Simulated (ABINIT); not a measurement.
## Elastic calculation, with input and output: Nb (part 1 of 2)

The run: elastic calculation of Nb (1 atom in the cell). Method and program: Kohn-Sham DFT of a periodic cell, LDA, PseudoDojo NC SR LDA v0.4.1 standard, no spin polarisation (ABINIT 10.8.3).

The structure derives from an entry of the Crystallography Open Database.

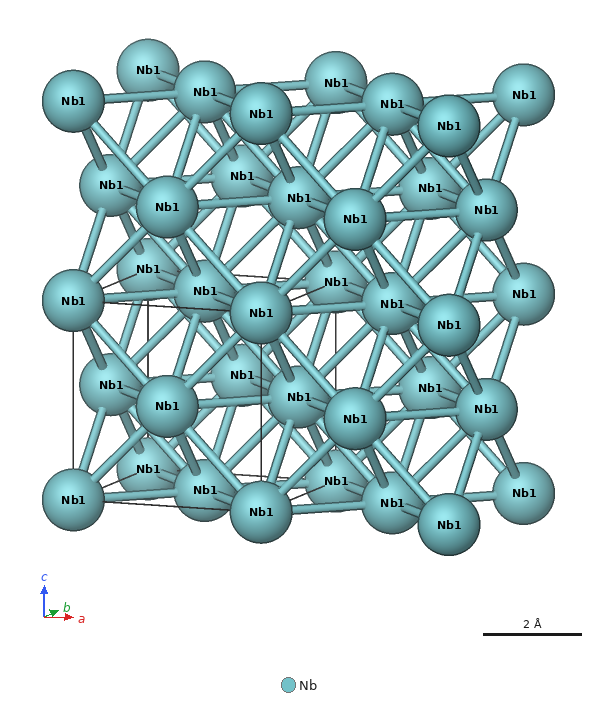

Figure 1. The structure (ball-and-stick view of the cell 4 times as large as that of the calculation, set on its symmetry axes, repeated 2 × 1 × 2, seen slightly off an axis; atoms are numbered from 1 in the order of the input). An atom can appear more than once, as a periodic image.

### Summary

```json
{"quantity": "outcome", "value": "converged"}
{"quantity": "space group (tolerance 0.01 Å)", "value": "Fm-3m (225)"}
{"quantity": "electrons treated", "value": "13"}
{"quantity": "free energy", "value": "−1696.1719 eV"}
{"quantity": "Fermi energy", "value": "14.907 eV"}
{"quantity": "gap on the k-point mesh", "value": "none (metallic)"}
{"quantity": "pressure", "value": "0.64 GPa"}
{"quantity": "largest force (length of the vector)", "value": "under 0.001 eV/Å"}
{"quantity": "hardware", "value": "4 threads of Arm Neoverse V1, 24 GiB of memory available, shared host"}
{"quantity": "wall time", "value": "7.4 min (CPU time 30 min)"}
{"quantity": "peak memory", "value": "0.96 GiB"}
```

### Remarks

Points of doubt noted for this run: k mesh coarse for metal response.

### The input
```
# Datasets
ndtset 2

# Pseudopotentials
pp_dirpath "./"
pseudos "Nb.upf"

# Structure
acell 3*1.0 Angstrom
rprim
     0.0000000000     2.0680815300     2.0680815300
     2.0680815300     0.0000000000     2.0680815300
     2.0680815300     2.0680815300     0.0000000000
ntypat 1
znucl 41
natom 1
typat 1
chkprim 0
chksymtnons 0
tolsym 1.0e-6
xred
            0.0            0.0            0.0

# Plane-wave basis
ecut 41.0
ecutsm 0.5

# k points
ngkpt 16 16 16
nshiftk 1
shiftk 0.0 0.0 0.0

# Exchange and correlation
ixc 7

# Bands and occupations
nband 15
occopt 7
tsmear 0.00499791

# SCF cycle
nstep 80

# Output
prteig 0
prtebands 0
prtwf 0
prtden 0
prtpot 0

# Dataset 1: ground state
kptopt1 1
tolvrs1 1.0e-15
prtwf1 1
tolwfr1 1.0e-14
nbdbuf1 4
nline1 6

# Dataset 2: response at q = 0 to atomic displacements, strain
rfphon2 1
rfstrs2 3
rfatpol2 1 1
rfdir2 1 1 1
getwfk2 1
kptopt2 2
nqpt2 1
qpt2 0.0 0.0 0.0
tolvrs2 1.0e-9
```

### File mrgddb.in
```
merged_DDB
Nb
2
runo_DS1_DDB
runo_DS2_DDB
```

### File anaddb.abi
```
ddb_filepath "merged_DDB"
output_file "anaddb.abo"
outdata_prefix "ana"
asr 1
chneut 0
dipdip 0
dieflag 0
enunit 0
elaflag 5
instrflag 1
eivec 1
nph1l 1
qph1l 0.0 0.0 0.0 1.0
```

Command:
```bash
mpirun --bind-to none -np 4 abinit run.abi > log 2>&1
mrgddb < mrgddb.in > mrgddb.log 2>&1
anaddb anaddb.abi > anaddb.log 2>&1
```

### What the program printed
```
.Version 10.8.3 of ABINIT
 DATASET    1 : space group Fm -3 m (#225); Bravais cF (face-center cubic)
================================================================================
 Values of the parameters that define the memory need for DATASET  1.
     intxc =       0    ionmov =       0      iscf =       7    lmnmax =       6
     lnmax =       6     mgfft =      32  mpssoang =       3    mqgrid =    3001
     natom =       1  nloc_mem =       1    nspden =       1   nspinor =       1
    nsppol =       1      nsym =      48    n1xccc =    2501    ntypat =       1
    occopt =       7   xclevel =       1
       mpw =        1514          nfft =       32768          nkpt =         145
================================================================================
================================================================================

 DATASET    2 : space group Fm -3 m (#225); Bravais cF (face-center cubic)
================================================================================
 Values of the parameters that define the memory need for DATASET  2 (RF).
     intxc =       0      iscf =       7    lmnmax =       6     lnmax =       6
     mgfft =      32  mpssoang =       3    mqgrid =    3001     natom =       1
  nloc_mem =       1    nspden =       1   nspinor =       1    nsppol =       1
      nsym =      48    n1xccc =    2501    ntypat =       1    occopt =       7
   xclevel =       1
      nfft =       32768          nkpt =        2052
================================================================================
================================================================================

--------------------------------------------------------------------------------
------------- Echo of variables that govern the present computation ------------
--------------------------------------------------------------------------------
 -outvars: echo values of preprocessed input variables --------
            acell      1.8897261259E+00  1.8897261259E+00  1.8897261259E+00 Bohr
              amu      9.29063800E+01
          chkprim           0
      chksymtnons           0
             ecut      4.10000000E+01 Hartree
           ecutsm      5.00000000E-01 Hartree
           getwfk1          0
           getwfk2          1
                       outvar_i_n : Printing only first  50 k-points.
              ixc           7
           jdtset        1    2
                       outvar_i_n : Printing only first  50 k-points.
           kptopt1          1
           kptopt2          2
         kptrlatt       16    0    0      0   16    0      0    0   16
          kptrlen      8.84303825E+01
            natom           1
            nband1         15
            nband2         15
           nbdbuf1          4
           nbdbuf2          2
           ndtset           2
            ngfft          32      32      32
             nkpt1        145
             nkpt2       2052
            nline1          6
            nline2          4
             nqpt1          0
             nqpt2          1
            nstep          80
             nsym          48
           ntypat           1
                       prtocc : prtvol=0, do not print more k-points.
                       prtocc : prtvol=0, do not print more k-points.
           occopt           7
        optdriver1          0
        optdriver2          1
           prtden           0
        prtebands           0
           prteig           0
            prtwf1          1
            prtwf2          0
           rfphon1          0
           rfphon2          1
           rfstrs1          0
           rfstrs2          3
            rprim      0.0000000000E+00  2.0680815300E+00  2.0680815300E+00
                       2.0680815300E+00  0.0000000000E+00  2.0680815300E+00
                       2.0680815300E+00  2.0680815300E+00  0.0000000000E+00
          spgroup         225
           tolsym      1.00000000E-06
           tolvrs1     1.00000000E-15
           tolvrs2     1.00000000E-09
           tolwfr1     1.00000000E-14
           tolwfr2     0.00000000E+00
           tsmear      4.99791000E-03 Hartree
            typat      1
                       outvars : Printing only first  50 k-points.
            znucl       41.00000

================================================================================

 chkinp: Checking input parameters for consistency, jdtset=   1.

 chkinp: Checking input parameters for consistency, jdtset=   2.

================================================================================
== DATASET  1 ==================================================================

--- !DatasetInfo
iteration_state: {dtset: 1, }
dimensions: {natom: 1, nkpt: 145, mband: 15, nsppol: 1, nspinor: 1, nspden: 1, mpw: 1514, }
cutoff_energies: {ecut:  41.0, pawecutdg:  -1.0, }
electrons: {nelect:   1.30000000E+01, charge:   0.00000000E+00, occopt:   7.00000000E+00, tsmear:   4.99791000E-03, }
meta: {optdriver: 0, ionmov: 0, optcell: 0, iscf: 7, paral_kgb: 0, }
...

 Exchange-correlation functional for the present dataset will be:
  LDA: Perdew-Wang 92 LSD fit to Ceperley-Alder data - ixc=7
  J.P.Perdew and Y.Wang, PRB 45, 13244 (1992)

 Real(R)+Recip(G) space primitive vectors, cartesian coordinates (Bohr,Bohr^-1):
 R(1)=  0.0000000  3.9081077  3.9081077  G(1)= -0.1279392  0.1279392  0.1279392
 R(2)=  3.9081077  0.0000000  3.9081077  G(2)=  0.1279392 -0.1279392  0.1279392
 R(3)=  3.9081077  3.9081077  0.0000000  G(3)=  0.1279392  0.1279392 -0.1279392
 Unit cell volume ucvol=  1.1937945E+02 bohr^3
 Angles (23,13,12)=  6.00000000E+01  6.00000000E+01  6.00000000E+01 degrees

 getcut: wavevector=  0.0000  0.0000  0.0000  ngfft=  32  32  32
         ecut(hartree)=     41.000   => boxcut(ratio)=   2.00868

--- Pseudopotential description ------------------------------------------------
- pspini: atom type   1  psp file is ./Nb.upf
  41.00000  13.00000  180309                  znucl, zion, pspdat
12 -1012 2 -1 1640                            pspcod,pspxc,lmax,lloc,mmax
     nproj     2     2     2

   2.03025273E+02                                ecore*ucvol(ha*bohr**3)
--------------------------------------------------------------------------------

================================================================================

--- !BeginCycle
iteration_state: {dtset: 1, }
solver: {iscf: 7, nstep: 80, nline: 6, wfoptalg: 0, }
tolerances: {tolwfr: 1.00E-14, tolvrs: 1.00E-15, }
...

     iter   Etot(hartree)      deltaE(h)  residm     vres2
 ETOT  1  -62.297201261905    -6.230E+01 7.141E-02 8.714E+01
 ETOT  2  -62.331013271634    -3.381E-02 1.005E-05 1.160E+01
 ETOT  3  -62.333167055827    -2.154E-03 1.122E-04 2.128E-03
 ETOT  4  -62.333167499296    -4.435E-07 2.773E-08 1.138E-04
 ETOT  5  -62.333167514923    -1.563E-08 2.055E-09 7.792E-07
 ETOT  6  -62.333167515057    -1.344E-10 9.049E-12 5.482E-10
 ETOT  7  -62.333167515059    -1.769E-12 9.994E-15 4.342E-13
 ETOT  8  -62.333167515057     1.457E-12 9.953E-15 8.787E-16

 At SCF step    8  max residual=  9.95E-15 < tolwfr=  1.00E-14 AND vres2   =  8.79E-16 < tolvrs=  1.00E-15 =>converged.

 Cartesian components of stress tensor (hartree/bohr^3)
  sigma(1 1)= -2.16893008E-05  sigma(3 2)=  0.00000000E+00
  sigma(2 2)= -2.16893008E-05  sigma(3 1)=  0.00000000E+00
  sigma(3 3)= -2.16893008E-05  sigma(2 1)=  0.00000000E+00

--- !ResultsGS
iteration_state: {dtset: 1, }
comment   : Summary of ground state results
lattice_vectors:
- [  0.0000000,   3.9081077,   3.9081077, ]
- [  3.9081077,   0.0000000,   3.9081077, ]
- [  3.9081077,   3.9081077,   0.0000000, ]
lattice_lengths: [   5.52690,    5.52690,    5.52690, ]
lattice_angles: [ 60.000,  60.000,  60.000, ] # degrees, (23, 13, 12)
lattice_volume:   1.1937945E+02
convergence: {deltae:  1.457E-12, res2:  8.787E-16, residm:  9.953E-15, diffor: null, }
etotal    :  -6.23331675E+01
entropy   :   0.00000000E+00
fermie    :   5.47829132E-01
cartesian_stress_tensor: # hartree/bohr^3
- [ -2.16893008E-05,   0.00000000E+00,   0.00000000E+00, ]
- [  0.00000000E+00,  -2.16893008E-05,   0.00000000E+00, ]
- [  0.00000000E+00,   0.00000000E+00,  -2.16893008E-05, ]
pressure_GPa:   6.3812E-01
xred      :
- [  0.0000E+00,   0.0000E+00,   0.0000E+00, Nb]
cartesian_forces: # hartree/bohr
- [ -0.00000000E+00,  -0.00000000E+00,  -0.00000000E+00, ]
force_length_stats: {min:   0.00000000E+00, max:   0.00000000E+00, mean:   0.00000000E+00, }
...

 Integrated electronic density in atomic spheres:
 ------------------------------------------------
 Atom  Sphere_radius  Integrated_density
    1        2.00000          9.45335034
================================================================================

 ----iterations are completed or convergence reached----

 Mean square residual over all n,k,spin=   25.180E-16; max=  99.526E-16
 reduced coordinates (array xred) for    1 atoms
       0.000000000000      0.000000000000      0.000000000000
 rms dE/dt=  0.0000E+00; max dE/dt=  0.0000E+00; dE/dt below (all hartree)
    1       0.000000000000      0.000000000000      0.000000000000

 cartesian coordinates (angstrom) at end:
    1      0.00000000000000     0.00000000000000     0.00000000000000

 cartesian forces (hartree/bohr) at end:
    1     -0.00000000000000    -0.00000000000000    -0.00000000000000
 frms,max,avg= 0.0000000E+00 0.0000000E+00   0.000E+00  0.000E+00  0.000E+00 h/b

 cartesian forces (eV/Angstrom) at end:
    1     -0.00000000000000    -0.00000000000000    -0.00000000000000
 frms,max,avg= 0.0000000E+00 0.0000000E+00   0.000E+00  0.000E+00  0.000E+00 e/A
 length scales=  1.889726125908  1.889726125908  1.889726125908 bohr
              =  1.000000000000  1.000000000000  1.000000000000 angstroms
 Fermi (or HOMO) energy (hartree) =   0.54783   Average Vxc (hartree)=  -0.48670
 Eigenvalues (hartree) for nkpt= 145  k points:
 kpt#   1, nband= 15, wtk=  0.00024, kpt=  0.0000  0.0000  0.0000 (reduced coord)
  -1.45785   -0.55113   -0.55113   -0.55113    0.31508    0.54930    0.54930    0.54930
   0.65212    0.65212    0.98967    1.17204    1.17204    1.17204    1.34881
      occupation numbers for kpt#   1
   2.00000    2.00000    2.00000    2.00000    2.00000    0.67763    0.67763    0.67763
   0.00000    0.00000    0.00000    0.00000    0.00000    0.00000    0.00000
 prteigrs : prtvol=0 or 1, do not print more k-points.

--- !EnergyTerms
iteration_state     : {dtset: 1, }
comment             : Components of total free energy in Hartree
kinetic             :  1.81832632049147E+01
hartree             :  7.34937060577004E+00
xc                  : -1.30343792080075E+01
Ewald energy        : -4.95662959193563E+01
psp_core            :  1.70067190928695E+00
local_psp           : -3.48104623093764E+01
non_local_psp       :  7.84520108621055E+00
internal            : -6.23326306305579E+01
'-kT*entropy'       : -5.36884499605994E-04
total_energy        : -6.23331675150575E+01
total_energy_eV     : -1.69617189718766E+03
band_energy         : -3.99063327427082E+00
...

 Cartesian components of stress tensor (hartree/bohr^3)
  sigma(1 1)= -2.16893008E-05  sigma(3 2)=  0.00000000E+00
  sigma(2 2)= -2.16893008E-05  sigma(3 1)=  0.00000000E+00
  sigma(3 3)= -2.16893008E-05  sigma(2 1)=  0.00000000E+00

-Cartesian components of stress tensor (GPa)         [Pressure=  6.3812E-01 GPa]
- sigma(1 1)= -6.38121262E-01  sigma(3 2)=  0.00000000E+00
- sigma(2 2)= -6.38121262E-01  sigma(3 1)=  0.00000000E+00
- sigma(3 3)= -6.38121262E-01  sigma(2 1)=  0.00000000E+00

================================================================================
== DATASET  2 ==================================================================

--- !DatasetInfo
iteration_state: {dtset: 2, }
dimensions: {natom: 1, nkpt: 2052, mband: 15, nsppol: 1, nspinor: 1, nspden: 1, mpw: 1524, }
cutoff_energies: {ecut:  41.0, pawecutdg:  -1.0, }
electrons: {nelect:   1.30000000E+01, charge:   0.00000000E+00, occopt:   7.00000000E+00, tsmear:   4.99791000E-03, }
meta: {optdriver: 1, rfphon: 1, rfstrs: 3, }
...

 mkfilename : getwfk/=0, take file _WFK from output of DATASET   1.

 Exchange-correlation functional for the present dataset will be:
  LDA: Perdew-Wang 92 LSD fit to Ceperley-Alder data - ixc=7
  J.P.Perdew and Y.Wang, PRB 45, 13244 (1992)
```
